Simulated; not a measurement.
# Tc of In2Au (Fm-3m) from its phonons, part 3 of 3

Each step names its level of theory.

So far, log mean phonon energy ħω_log (meV): step 2 (coupling and resistivity: finite displacements, PBEsol) 8.13; step 3 (resistivity: r2SCAN at its own relaxed cell) 8.38.

### 4. Resistivity: spin–orbit coupling

Spin–orbit coupling splits bands near the Fermi level of heavy elements; the run uses the base functional.

This step: DFT PBEsol, spin-orbit coupling, plane waves, PAW.

Contents of input.yaml:

```yaml
crystal:
  lattice:
    - [0.0, 3.2690589855, 3.2690589855]
    - [3.2690589855, 0.0, 3.2690589855]
    - [3.2690589855, 3.2690589855, 0.0]
  atoms:
    - { symbol: In, position: [0.25, 0.25, 0.25] }
    - { symbol: In, position: [0.75, 0.75, 0.75] }
    - { symbol: Au, position: [0.0, 0.0, 0.0] }
kpoints:
  mp_grid: { grid: [6, 6, 6] }
hamiltonian:
  xc: pbesol
  pseudopotentials: { kind: paw_fr }
scf:
  occupations: { method: methfessel_paxton, width: 0.2 }
output:
  eigenvalues: true
magnetization:
  noncollinear: true
  spin_orbit: true
phonons:
  method: dfpt
  qmesh: [2, 2, 2]
  temperatures: { t_max: 1000, t_step: 50 }
  qpath:
    path:
      - [[0.0, 0.0, 0.0], [0.5, 0.0, 0.5], [0.625, 0.25, 0.625]]
      - [[0.375, 0.375, 0.75], [0.0, 0.0, 0.0], [0.5, 0.5, 0.5], [0.5, 0.25, 0.75], [0.5, 0.0, 0.5]]
    npoints: 10
  electrical_resistivity:
    mesh: [8, 8, 8]
    temperatures: [20.0, 50.0, 80.0, 100.0, 150.0, 200.0, 273.0, 300.0, 400.0, 500.0, 600.0, 800.0]
  superconductivity: { mesh: [8, 8, 8], eliashberg_equations: false }
```

Launch:

```
dft run input.yaml --threads 8 --pin off --max-ram 16384MiB --backend cpu --events-out ev --progress --plain --runs-dir out
```

Numbers of over 12 decimals in the logs are rounded to 6 here.

The log of the run:

```text
[...]
non-collinear run that drives no moment, with spin-orbit: no starting moment large enough to seed its density (crystal.atoms[].spin), no starting occupations that ask for one, no magnetisation constraint and no magnetic field, so the semilocal B_xc is pinned to zero
Crystal: 3 atoms, lattice volume = 69.871 Å³
Basis set: ecut = 420 eV, 1363 PW (Γ), exchange–correlation on 64×64×64 points (8 copies of the dense FFT grid, shifted against one another)
Bands: 54, of which v1, the nominal top of the filled ones, is band 45 counted from 1 (44 counted from 0)
Symmetry: 48 space group operations + 48 with time reversal
k-points: 16 of 216
Projection manifold: j_resolved (fully-relativistic pseudo-atomic orbitals)
[...]
SCF iter   1: F=—  HF=-24104.438547 eV  |F-HF|=—  |Δ(HF+E_count)|=         —  Δρ=1.55e-1  dr2=2.76e1  dr2_m=0.00e0 (ungated)  ethr=3.10e-3  |M|=0.00e0 ∫|m|=0.00e0 μB  |m|>n=0.0e0 m-floor=0.0e0 τ_xc=0.0e0  β_m=0.30  ⟨swp⟩=6.6  Hψ=1940  notcnv=0
[...]
SCF iter   2: F=—  HF=-24099.878279 eV  |F-HF|=—  |Δ(HF+E_count)|=    4.56e0  S|Δr|=    0.00e0  Δρ=4.73e-2  dr2=2.25e0  dr2_m=0.00e0 (ungated)  ethr=3.10e-3  |M|=0.00e0 ∫|m|=0.00e0 μB  |m|>n=0.0e0 m-floor=0.0e0 τ_xc=0.0e0  β_m=0.27  ⟨swp⟩=3.9  Hψ=1118  notcnv=0  defer=54
[...]
spin=Noncollinear: Kerker preconditioning applied to the charge; magnetization (m_x, m_y, m_z) channels mix plain (no charge-response kernel on spin).
SCF iter   3: F=—  HF=-24099.288919 eV  |F-HF|=—  |Δ(HF+E_count)|=   5.89e-1  S|Δr|=    0.00e0  Δρ=1.90e-2  dr2=2.03e-1  dr2_m=0.00e0 (ungated)  ethr=3.10e-3  |M|=0.00e0 ∫|m|=0.00e0 μB  |m|>n=0.0e0 m-floor=0.0e0 τ_xc=0.0e0  β_m=0.63  ⟨swp⟩=2.2  Hψ=682  notcnv=0  defer=52
[...]
SCF iter  13: F=-24099.229203 eV  HF=-24099.229203 eV  |F-HF|=3.64e-12  |Δ(HF+E_count)|=  5.46e-11  S|Δr|=    0.00e0  Δρ=4.37e-8  dr2=9.36e-13  dr2_m=0.00e0 (ungated)  ethr=1.00e-12  |M|=0.00e0 ∫|m|=0.00e0 μB  |m|>n=0.0e0 m-floor=0.0e0 τ_xc=0.0e0  ⟨swp⟩=13.2  Hψ=2193  notcnv=0
SCF 1 converged in 13 iterations: F = -24099.229203 eV  dr2 = 9.36e-13
[...]
DFPT response loops at q = (0, 0, 0) (fractional): preconditioner auto → Kerker (q_TF=auto, 2.535 Å⁻¹) (partly filled bands, converged f_vac=0.044); β = 1.00, the filter's whole step (`scf.mixing.beta` (0.30) is not read by the response loops under this deck's `scf.mixing.preconditioner`; to damp them name `kerker` or `kerker_dos`, under which they read `scf.mixing.beta`, and type it under 1.00, their step now; both keys bind the ground state too); Broyden in place of MSR1
[...]
Projection manifold: j_resolved (fully-relativistic pseudo-atomic orbitals)
SCF iter   1: F=—  HF=-24104.438547 eV  |F-HF|=—  |Δ(HF+E_count)|=         —  Δρ=1.55e-1  dr2=2.76e1  dr2_m=0.00e0 (ungated)  ethr=3.10e-3  |M|=0.00e0 ∫|m|=0.00e0 μB  |m|>n=0.0e0 m-floor=0.0e0 τ_xc=0.0e0  β_m=0.30  ⟨swp⟩=6.6  Hψ=1940  notcnv=0
[...]
SCF iter  13: F=-24099.229203 eV  HF=-24099.229203 eV  |F-HF|=3.64e-12  |Δ(HF+E_count)|=  5.82e-11  S|Δr|=    0.00e0  Δρ=4.37e-8  dr2=9.27e-13  dr2_m=0.00e0 (ungated)  ethr=1.00e-12  |M|=0.00e0 ∫|m|=0.00e0 μB  |m|>n=0.0e0 m-floor=0.0e0 τ_xc=0.0e0  ⟨swp⟩=3.1  Hψ=977  notcnv=0
SCF 2 converged in 13 iterations: F = -24099.229203 eV  dr2 = 9.27e-13
[...]
SCF converged after 13 iterations
[...]
Magnetization: |M| = 0.0000 μB,  M = (+0.0000, +0.0000, +0.0000) μB
Absolute magnetization: 0.0000 μB (∫|m|)
  site 0: m = (+0.0000, +0.0000, +0.0000) μB, |m| = 0.0000 μB  (R = 1.17 Å)
  site 1: m = (+0.0000, +0.0000, +0.0000) μB, |m| = 0.0000 μB  (R = 1.17 Å)
  site 2: m = (+0.0000, +0.0000, +0.0000) μB, |m| = 0.0000 μB  (R = 1.17 Å)
Free energy (F): -24099.229203 eV
[...]
Internal energy: -24099.219549 eV  (E = F + TS)
E sigma→0 (E₀):  -24099.226790 eV
Entropy (-TS):   -0.009654 eV (-3.218 meV/atom)
Fermi energy:    12.486117 eV
[...]
--- Band table (eV; the first three rows and the last of 16) ---
  k-point 0: bands = [... 41 lower, 12.7407, 15.1583, 15.1583, 15.4909, 15.4909, 15.6468, 15.6468, 15.6468, ... 5 higher]
  k-point 1: bands = [... 41 lower, 11.8244, 13.7481, 13.7481, 14.3559, 14.3559, 14.8458, 14.8458, 16.3424, ... 5 higher]
  k-point 2: bands = [... 41 lower, 9.3593, 13.3476, 13.3476, 13.9834, 13.9834, 14.0095, 14.0095, 15.7010, ... 5 higher]
  k-point 15: bands = [... 41 lower, 8.5423, 9.4023, 9.4023, 10.4756, 10.4756, 14.4112, 14.4112, 16.3533, ... 5 higher]
--- Phonons (Γ-DFPT): 2 representative perturbations + reference (Σ response iterations 8) ---
  ASR residual: 4.441e-5 → 0.000e0 eV/Å²; symmetrization residual: 1.893e-7 eV/Å²
  ASR residual per site (eV/Å²): 2.61e-6 2.61e-6 4.44e-5
  Γ frequencies (cm⁻¹): 0.00 0.00 0.00 115.92 115.92 115.92 120.93 120.93 120.93
--- Phonons (arbitrary-q DFPT): 3 irreducible q on the 2×2×2 mesh ---
[...]
interpolated dispersion: 62 rows × 9 modes
[...]
--- Electrical resistivity: potentials and phonons of a 2×2×2 supercell ---
[...]
at the Fermi level of each mesh (of a tensor a third of its trace):
[...]
8×8×8                     0.5257              6.1998    0.3960    0.3642           8.279
          4×4×4                     0.4460              4.3230    0.3266    0.3143           9.087
  resistivity on the deck's mesh, µΩ·cm:
[...]
20.00     1.3304e-1              no     1.3304e-1     1.3304e-1     1.3304e-1       1.7818e-1         1.5853e-1
     50.00      1.1428e0              no      1.1428e0      1.1428e0      1.1428e0        1.2418e0          1.2463e0
     80.00      2.4318e0              no      2.4318e0      2.4318e0      2.4318e0        2.5149e0          2.6373e0
    100.00      3.2761e0              no      3.2761e0      3.2761e0      3.2761e0        3.3496e0          3.5489e0
    150.00      5.2936e0              no      5.2936e0      5.2936e0      5.2936e0        5.3632e0          5.7286e0
    200.00      7.2263e0              no      7.2263e0      7.2263e0      7.2263e0        7.3059e0          7.8194e0
    273.00      9.9635e0              no      9.9635e0      9.9635e0      9.9635e0        1.0066e1          1.0785e1
    300.00      1.0958e1              no      1.0958e1      1.0958e1      1.0958e1        1.1070e1          1.1865e1
    400.00      1.4591e1              no      1.4591e1      1.4591e1      1.4591e1        1.4740e1          1.5811e1
    500.00      1.8171e1              no      1.8171e1      1.8171e1      1.8171e1        1.8359e1          1.9702e1
    600.00      2.1729e1              no      2.1729e1      2.1729e1      2.1729e1        2.1958e1          2.3571e1
    800.00      2.8831e1              no      2.8831e1      2.8831e1      2.8831e1        2.9144e1          3.1290e1
[...]
vibrations of 8 cells: unjudged by the run; compare a larger repeat
[...]
--- Superconductivity: potentials and phonons of a 2×2×2 supercell ---
  pairing by harmonic phonons, in the closed forms alone; spin fluctuations are left out
           mesh         λ    ħω_log (meV)  μ* declared at (meV)
          8×8×8    0.3960           8.279               10.621
          4×4×4    0.3266           9.087               11.174
  λ by the species' shares of the modes' patterns: In 0.2374, Au 0.1585
[...]
0.08      0.597         0.607             -             -             -             -              -
      0.10      0.380         0.387             -             -             -             -              -
      0.12      0.222         0.225             -             -             -             -              -
      0.13      0.162         0.164             -             -             -             -              -
      0.14      0.114         0.116             -             -             -             -              -
      0.16      0.050         0.050             -             -             -             -              -
      0.20      0.004         0.004             -             -             -             -              -
[...]
vibrations of 8 cells: unjudged by the run; compare a larger repeat
[...]
```

It took 3.5 min on 8 threads of Arm Neoverse V2, shared host; peak memory 8.6 GiB.

Numbers from this step:

* volume per atom: 23.29 Å³
* zero point energy: 0.05317 eV/cell
* highest frequency, solved or plainly interpolated: 150.2 cm⁻¹
* Debye temperature (second moment): 190 K
* resistivity at 300 K: 10.96 μΩ cm
* coupling constant λ: 0.396
* density of states at the Fermi level: 0.5257 states/eV a spin and cell
* log mean phonon energy ħω_log: 8.279 meV
* transport coupling constant λ_tr: 0.3642, 0.3642, 0.3642 (xx, yy, zz)
* Drude plasma energy: 6.2, 6.2, 6.2 eV (xx, yy, zz)
* resistivity times mean free path: 13.7, 13.7, 13.7 × 10⁻¹⁶ Ω m² (xx, yy, zz)
* second-moment phonon energy ħω₂: 10.62 meV

Transition temperatures:

| μ* | McMillan Tc (K) | Allen–Dynes Tc (K) |
| --- | --- | --- |
| 0.08 | 0.597 | 0.607 |
| 0.1 | 0.38 | 0.387 |
| 0.12 | 0.222 | 0.225 |
| 0.13 | 0.162 | 0.164 |
| 0.14 | 0.114 | 0.116 |
| 0.16 | 0.0498 | 0.0505 |
| 0.2 | 0.00408 | 0.00412 |

The Eliashberg function α²F has structure finer than the step of the table below, so its rows give means over 1 meV, whole bins alone (the curve runs from 0.073 to 18.6 meV). Peaks (meV: height): α²F 5.2: 0.137, 9.4: 0.203, 12.2: 0.190, 17.0: 0.36; α²F tr 6.6: 0.137, 9.4: 0.203, 12.2: 0.167, 17.0: 0.397.

The Eliashberg function α²F by phonon energy; means over each step:

| phonon energy (meV) | α²F | α²F tr |
| --- | --- | --- |
| 1 | 3.9e-4 | 1.5e-4 |
| 2 | 0.00576 | 0.00245 |
| 3 | 0.0214 | 0.0116 |
| 4 | 0.0659 | 0.0494 |
| 5 | 0.135 | 0.117 |
| 6 | 0.130 | 0.127 |
| 7 | 0.0883 | 0.0929 |
| 8 | 0.0392 | 0.0341 |
| 9 | 0.116 | 0.112 |
| 10 | 0.0959 | 0.109 |
| 11 | 0.117 | 0.119 |
| 12 | 0.174 | 0.154 |
| 13 | 0.160 | 0.124 |
| 14 | 0.0997 | 0.0845 |
| 15 | 0.0511 | 0.0486 |
| 16 | 0.176 | 0.168 |
| 17 | 0.294 | 0.321 |
| 18 | 0.118 | 0.138 |

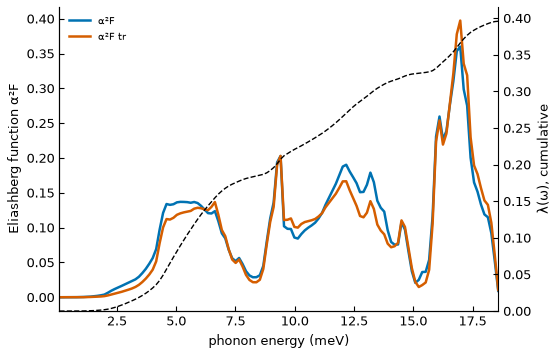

Eliashberg function α²F against phonon energy. The dashed line is the running λ.

The Eliashberg function α²F has structure finer than the step of the table below, so its rows give means over 1 meV, whole bins alone (the curve runs from 0.073 to 18.6 meV). Peaks (meV: height): α²F 5.2: 0.137, 9.4: 0.203, 12.2: 0.190, 17.0: 0.36; In 5.0: 0.0569, 12.2: 0.169, 17.0: 0.298; Au 5.8: 0.0822, 9.4: 0.134, 16.1: 0.0777.

The Eliashberg function α²F by phonon energy; means over each step:

| phonon energy (meV) | α²F | In | Au |
| --- | --- | --- | --- |
| 1 | 3.9e-4 | 2.1e-4 | 1.9e-4 |
| 2 | 0.00576 | 0.00300 | 0.00278 |
| 3 | 0.0214 | 0.0108 | 0.0106 |
| 4 | 0.0659 | 0.0299 | 0.0360 |
| 5 | 0.135 | 0.0562 | 0.0784 |
| 6 | 0.130 | 0.0510 | 0.0793 |
| 7 | 0.0883 | 0.0330 | 0.0553 |
| 8 | 0.0392 | 0.0142 | 0.0250 |
| 9 | 0.116 | 0.0387 | 0.0769 |
| 10 | 0.0959 | 0.0727 | 0.0233 |
| 11 | 0.117 | 0.106 | 0.0113 |
| 12 | 0.174 | 0.154 | 0.0202 |
| 13 | 0.160 | 0.141 | 0.0188 |
| 14 | 0.0997 | 0.0862 | 0.0135 |
| 15 | 0.0511 | 0.0388 | 0.0124 |
| 16 | 0.176 | 0.124 | 0.0526 |
| 17 | 0.294 | 0.232 | 0.0621 |
| 18 | 0.118 | 0.0879 | 0.0305 |

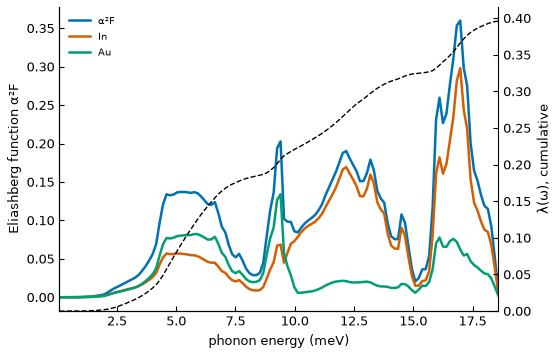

Eliashberg function α²F, plotted against phonon energy. The dashed line is the running λ.

### 5. Outcome

- meshes: q 2×2×2, k 6×6×6, scattering 8×8×8
- coupling constant λ: 0.396
- log mean phonon energy ħω_log: 8.28 meV
- Allen–Dynes Tc at μ* = 0.1: 0.387 K
- Allen–Dynes Tc at μ* = 0.13: 0.164 K

**Reading.** In the last run (PBEsol, spin–orbit coupling, q 2×2×2, k 6×6×6, scattering 8×8×8), with λ = 0.40 and ħω_log = 8.28 meV, Tc at μ* = 0.13 is 0.16 K by McMillan's formula and 0.16 K by Allen and Dynes's. Allen and Dynes's formula meets the measured 0.2 K at μ* near 0.12. Raising μ* from 0.10 to 0.16 lowers the Allen–Dynes value from 0.39 to 0.051 K. By the run's own test λ is not converged in the fine mesh: it moves by 18 % between the two finest. The run's transport test calls it not converged in the mesh; ρ(300 K) moves by 85 % in the component that moves most. λ of these runs moves by 7 to 18 % between their two finest meshes, and Tc by more, so small gaps between the runs or to the measured value rank nothing. These meshes are coarse. Over the runs, λ takes the values 0.404, 0.408 and 0.396, in the order shown. μ* is a typed number, phonons are harmonic, and spin fluctuations are left out; at μ* = 0.13 McMillan's formula turns 1 % in λ into about 7.9 % in Tc.

Computed beside measured:

| quantity | measured | Allen–Dynes, PBEsol, q 2×2×2, fine 8×8×8, displacements | Allen–Dynes, r2SCAN, q 2×2×2, fine 8×8×8 | Allen–Dynes, PBEsol SOC, q 2×2×2, fine 8×8×8 |
| --- | --- | --- | --- | --- |
| superconducting transition temperature (μ* = 0.13) (kelvin) | 0.2 | 0.19 (-6.0 %) | 0.21 (+4.0 %) | 0.16 (-18.0 %) |

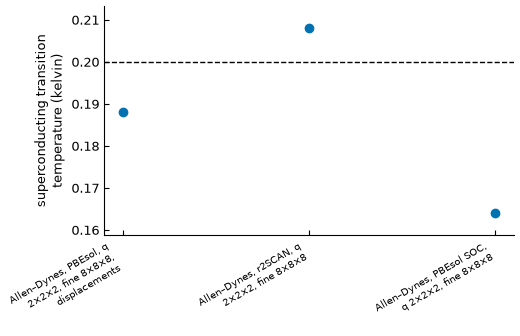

The superconducting transition temperature by level; the dashed line is the measured value.

Measured values from arxiv:cond-mat/0110281 (2001).

Verdict: For the superconducting transition temperature, of the levels listed nearest comes Allen–Dynes, r2SCAN, q 2×2×2, fine 8×8×8 (+4.0 %, good agreement) and farthest Allen–Dynes, PBEsol SOC, q 2×2×2, fine 8×8×8 (-18.0 %, fair agreement). Limits of convergence are named above.

[Logs are printed without paths, hosts, clocks, repeated set-up lines and the standing remarks that a program may print on its own settings, such as how far it seeks lower states.]

[Hosts, paths, dates, database ids (printed as entryN), source tags and the programs' standing remarks are cut or masked in the printed files.]
